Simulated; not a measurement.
# SiH2 (triplet): one geometry, many settings at angle H2–Si1–H3 = 140.9°

What do other methods and options give for SiH2 (triplet) at this geometry, and how long do they take?

Program: an electronic-structure code, Gaussian basis. Level of theory: the settings change from run to run. These are calculated values, not measurements.

10 further runs of the same task are left out: 1 for a mislabelled method, 5 that didn't finish, 4 set aside as unsound or not needed.

### 1 The system

The geometry derives from a PBE0/def2-TZVP stationary point (not a proven minimum). One angle is set to the value named; bond lengths are kept.

3 atoms, charge 0, spin multiplicity 3.

Atoms are counted from 1 here; the program's logs count them from 0.

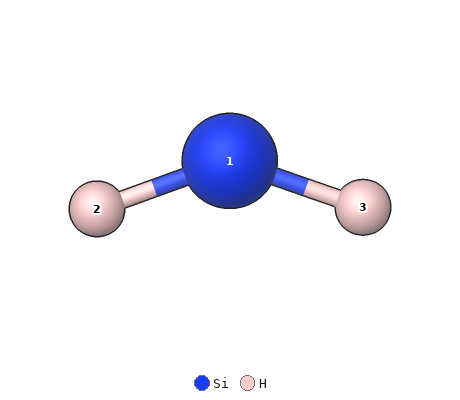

The geometry (silicon blue, hydrogen pink); atoms are numbered from 1 in the order of the file.

As a file:

| atom | x (Å) | y (Å) | z (Å) |
| --- | --- | --- | --- |
| Si1 | 0.0000 | -0.0333 | 0.0000 |
| H2 | 0.0000 | 0.4640 | -1.4004 |
| H3 | 0.0000 | 0.4640 | 1.4004 |

### 2 CASSCF(8,7)/6-31G*

File in.yaml:

```yaml
crystal:
  periodic: [false, false, false]
  atoms:
    - {symbol: Si, position_ang: [0.000000, -0.033302, 0.000000]}
    - {symbol: H, position_ang: [0.000000, 0.463967, -1.400357]}
    - {symbol: H, position_ang: [0.000000, 0.463966, 1.400358]}
basis:
  gaussian: {orbitals: "6-31G*", fitting: {mean_field: def2-universal-jkfit}}
magnetization: {spin_polarized: false, initial_magnetization: 2}
correlation: {active_space: {window: {electrons: 8, orbitals: 7}, states: [{multiplicity: 3, weights: [0.5, 0.5]}], root: 1}}
scf: {lower_state_search: off}
```

Started as:

```sh
> dft run in.yaml --threads 1 --pin off --events-out ev --progress --plain --max-ram 2393MiB
```

What it wrote:

```text
Functional definition: HF
  name "HF"
  cite "Fock, Z. Phys. 61, 126 (1930) doi:10.1007/BF01340294"
  parent pbe
  exchange = exact_x
  correlation = 0
these checks for a lower state are left out or cut short: stability, starts, cluster_reference, orbital_swaps, neighbouring_geometries, increment
164 factors; integrals over basis functions are off by at most 8.3e-2 eV
mean field evaluation 1: about -7890.1347 eV, gradient 7.7e0 eV
mean field evaluation 2: about -7890.7131 eV, gradient 2.2e0 eV
mean field evaluation 4: about -7890.7789 eV, gradient 1.2e-1 eV
mean field -7890.77907196 eV, -289.9807823323 hartree, gradient 1.0e-6 eV, S^2 2.000000; 0 other end points of the search recorded, 0 dependent functions left out
reference -7890.77907196 eV, -289.9807823323 hartree; 9, 7 occupied and 14, 16 virtual orbitals, 164 factors
state -7891.46870512 eV, -290.0061258836 hartree
state -7887.72637204 eV, -289.8685976796 hartree
Total energy: -7887.72637204 eV, -289.8685976796 hartree
Checks for a lower state left out: stability, starts, cluster_reference, orbital_swaps, neighbouring_geometries, increment
```

Wall time 0.3 s (1 thread of Arm Neoverse V1, shared host).

From the report: 1,225 determinants; active occupations (of the averaged states) 2.00, 1.97, 1.97, 1.01, 0.53, 0.51, 0.02.

### 3 MP2 on UHF/def2-SVP

File in.yaml:

```yaml
crystal:
  periodic: [false, false, false]
  atoms:
    - {symbol: Si, position_ang: [0.000000, -0.033302, 0.000000]}
    - {symbol: H, position_ang: [0.000000, 0.463967, -1.400357]}
    - {symbol: H, position_ang: [0.000000, 0.463966, 1.400358]}
basis:
  gaussian: {orbitals: def2-SVP}
magnetization: {spin_polarized: true, initial_magnetization: 2}
correlation: {method: mp2, electrons: outside_noble_gas}
scf: {lower_state_search: off}
```

Same command.

What it wrote, shortened:

```text
Functional definition: HF
  name "HF"
  cite "Fock, Z. Phys. 61, 126 (1930) doi:10.1007/BF01340294"
  parent pbe
[...]
272 factors; integrals over basis functions are off by at most 9.2e-4 eV
[...]
mean field -7888.84011766 eV, -289.9095270761 hartree, gradient 1.7e-6 eV, S^2 2.009146; 0 other end points of the search recorded, 0 dependent functions left out
5 core orbitals not correlated: weight in the atoms' cores, before any rotation towards them, 1.000 or more for the frozen orbitals, at most 0.000 for the correlated occupied ones
reference -7888.84011766 eV, -289.9095270761 hartree; 4, 2 occupied and 19, 21 virtual orbitals, 272 factors
second order -1.96601618 eV of doubles, -0.00000000 eV of singles
Total energy: -7890.80613384 eV, -289.9817768380 hartree
Checks for a lower state left out: stability, starts, cluster_reference, orbital_swaps, neighbouring_geometries, increment
```

Run time: 0.09 s. Hardware: 1 thread of Arm Neoverse V1, shared host.

From the report: ⟨S²⟩ of the determinant 2.009 (pure triplet: 2.00).

### 4 FCI/6-31G

File in.yaml:

```yaml
crystal:
  periodic: [false, false, false]
  atoms:
    - {symbol: Si, position_ang: [0.000000, -0.033302, 0.000000]}
    - {symbol: H, position_ang: [0.000000, 0.463967, -1.400357]}
    - {symbol: H, position_ang: [0.000000, 0.463966, 1.400358]}
basis:
  gaussian: {orbitals: 6-31G}
magnetization: {spin_polarized: false, initial_magnetization: 2}
correlation: {method: fci, electrons: outside_noble_gas}
output: {forces: true}
```

Same command.

What it wrote, shortened:

```text
Functional definition: HF
  name "HF"
  cite "Fock, Z. Phys. 61, 126 (1930) doi:10.1007/BF01340294"
  parent pbe
[...]
344 factors; integrals over basis functions are off by at most 3.2e-8 eV
[...]
mean field -7890.12542439 eV, -289.9567612274 hartree, gradient 1.3e-6 eV, S^2 2.000000; 0 other end points of the search recorded, 0 dependent functions left out
[...]
5 core orbitals not correlated: weight in the atoms' cores, before any rotation towards them, 1.000 or more for the frozen orbitals, at most 0.000 for the correlated occupied ones
reference -7890.12542439 eV, -289.9567612274 hartree; 4, 2 occupied and 8, 10 virtual orbitals, 344 factors
state -7891.59771256 eV, -290.0108668195 hartree
[...]
Total energy: -7891.59771256 eV, -290.0108668195 hartree
Atom 0 at     0.000000    -0.033302     0.000000 Å, force     0.000000    -1.488297    -0.000001 eV/Å
Atom 1 at     0.000000     0.463967    -1.400357 Å, force    -0.000000     0.744149    -0.222419 eV/Å
Atom 2 at     0.000000     0.463966     1.400358 Å, force    -0.000000     0.744148     0.222420 eV/Å
Dipole moment:     0.000000     0.089974     0.000000 e Å
```

Wall time 0.69 s (1 thread of Arm Neoverse V1, shared host).

From the report: 11,736 determinants, symmetry B1.

### 5 BCCD on UHF/def2-SVPD

File in.yaml:

```yaml
crystal:
  periodic: [false, false, false]
  atoms:
    - {symbol: Si, position_ang: [0.000000, -0.033302, 0.000000]}
    - {symbol: H, position_ang: [0.000000, 0.463967, -1.400357]}
    - {symbol: H, position_ang: [0.000000, 0.463966, 1.400358]}
basis:
  gaussian: {orbitals: def2-SVPD}
magnetization: {spin_polarized: true, initial_magnetization: 2}
correlation: {method: bccd, electrons: all}
output: {forces: true}
```

Same command.

What it wrote, shortened:

```text
Functional definition: HF
  name "HF"
  cite "Fock, Z. Phys. 61, 126 (1930) doi:10.1007/BF01340294"
  parent pbe
[...]
388 factors; integrals over basis functions are off by at most 1.1e-3 eV
[...]
mean field -7888.88664511 eV, -289.9112369282 hartree, gradient 1.9e-6 eV, S^2 2.009935; 1 other end points of the search recorded, 0 dependent functions left out
determinant -7888.88664511 eV, -289.9112369282 hartree, with singles and doubles -7891.82538024 eV, -290.0192334524 hartree
determinant -7885.46276343 eV, -289.7854115972 hartree, with singles and doubles -7888.52118950 eV, -289.8978066823 hartree
reference -7888.88664511 eV, -289.9112369282 hartree; 9, 7 occupied and 31, 33 virtual orbitals, 388 factors
second order -2.32502056 eV of doubles, -0.00000000 eV of singles
cycle   1  -2.92656781 eV  change   -1.6e-1 eV  update   1.6e-2
[...]
cycle  11  -2.93335277 eV  change    1.1e-7 eV  update   6.1e-7
[...]
Total energy: -7891.81999787 eV, -290.0190356541 hartree
Atom 0 at     0.000000    -0.033302     0.000000 Å, force     0.000000    -1.305076    -0.000001 eV/Å
Atom 1 at     0.000000     0.463967    -1.400357 Å, force    -0.000000     0.652538     0.327637 eV/Å
Atom 2 at     0.000000     0.463966     1.400358 Å, force    -0.000000     0.652538    -0.327636 eV/Å
Dipole moment:    -0.000000     0.084661     0.000000 e Å
```

Wall time 4.3 s (1 thread of Arm Neoverse V1, shared host).

From the report: ⟨S²⟩ of the determinant 2.010 (pure triplet: 2.00); correlation -2.9334 eV; largest double amplitude 0.04.

### 6 CCSDTQ/STO-3G

Edit in.yaml of step 5 so:

```diff
@@ -7,5 +7,7 @@
 basis:
-  gaussian: {orbitals: def2-SVPD}
+  gaussian: {orbitals: STO-3G}
 magnetization: {spin_polarized: true, initial_magnetization: 2}
-correlation: {method: bccd, electrons: all}
+hamiltonian: {xc: {name: B3LYP}}
+correlation: {method: ccsdtq, electrons: outside_noble_gas}
+scf: {lower_state_search: light}
 output: {forces: true}
```

Same command.

What it wrote, shortened:

```text
Functional definition: B3LYP
  name "B3LYP"
  cite "Stephens, Devlin, Chabalowski & Frisch, J. Phys. Chem. 98, 11623 (1994) doi:10.1021/j100096a001"
  cite "Becke, Phys. Rev. A 38, 3098 (1988) doi:10.1103/PhysRevA.38.3098"
  cite "Lee, Yang & Parr, Phys. Rev. B 37, 785 (1988) doi:10.1103/PhysRevB.37.785"
  cite "Vosko, Wilk & Nusair, Can. J. Phys. 58, 1200 (1980) doi:10.1139/p80-159"
[...]
163 factors; integrals over basis functions are off by at most 2.6e-8 eV
[...]
mean field -7813.99238683 eV, -287.1589237018 hartree, gradient 1.4e-6 eV, S^2 2.000817; 0 other end points of the search recorded, 0 dependent functions left out
5 core orbitals not correlated: weight in the atoms' cores, before any rotation towards them, 0.999 or more for the frozen orbitals, at most 0.000 for the correlated occupied ones
reference -7799.18966497 eV, -286.6149337069 hartree; 4, 2 occupied and 2, 4 virtual orbitals, 163 factors
second order -0.69372621 eV of doubles, -0.03694820 eV of singles
cycle   1  -0.99441170 eV  change   -2.6e-1 eV  update   4.9e-2
[...]
cycle  11  -1.19081198 eV  change    2.3e-7 eV  update   4.0e-7
[...]
Total energy: -7800.38047694 eV, -286.6586952398 hartree
Atom 0 at     0.000000    -0.033302     0.000000 Å, force     0.000000    -1.777641    -0.000001 eV/Å
Atom 1 at     0.000000     0.463967    -1.400357 Å, force    -0.000000     0.888820     1.046395 eV/Å
Atom 2 at     0.000000     0.463966     1.400358 Å, force    -0.000000     0.888821    -1.046394 eV/Å
Dipole moment:    -0.000000    -0.024227    -0.000000 e Å
```

It took 34 s on 1 thread of Arm Neoverse V1, shared host.

From the report: ⟨S²⟩ of the determinant 2.001 (pure triplet: 2.00); correlation -1.1908 eV; T1 0.019; largest double amplitude 0.07. The orbitals are Kohn-Sham ones, so correlation energy and T1 don't compare with those on Hartree-Fock orbitals.

### 7 The runs in one table

| level | correlated | functions | energy (eV) | time |
| --- | --- | --- | --- | --- |
| CASSCF(8,7)/6-31G* (excited root 1 of an average) |  | 23 | -7887.7264 | 0.3 s |
| MP2 on UHF/def2-SVP | outside noble gas | 28 | -7890.8061 | 0.09 s |
| FCI/6-31G | outside noble gas | 17 | -7891.5977 | 0.69 s |
| BCCD on UHF/def2-SVPD | all | 40 | -7891.8200 | 4.3 s |
| CCSDTQ/STO-3G (on B3LYP orbitals) | outside noble gas | 11 | -7800.3805 | 34 s |

### 8 Summary of results

| quantity | value |
| --- | --- |
| runs | 5 |
| quickest | MP2 on UHF/def2-SVP, 0.09 s |
| slowest | CCSDTQ/STO-3G (on B3LYP orbitals), 34 s |

In words: Total energies in different bases, with other cores or another treatment of relativity can't be set against each other. CCSDTQ/STO-3G (on B3LYP orbitals) took 378 times as long as MP2 on UHF/def2-SVP; the jobs differ in more than the method.
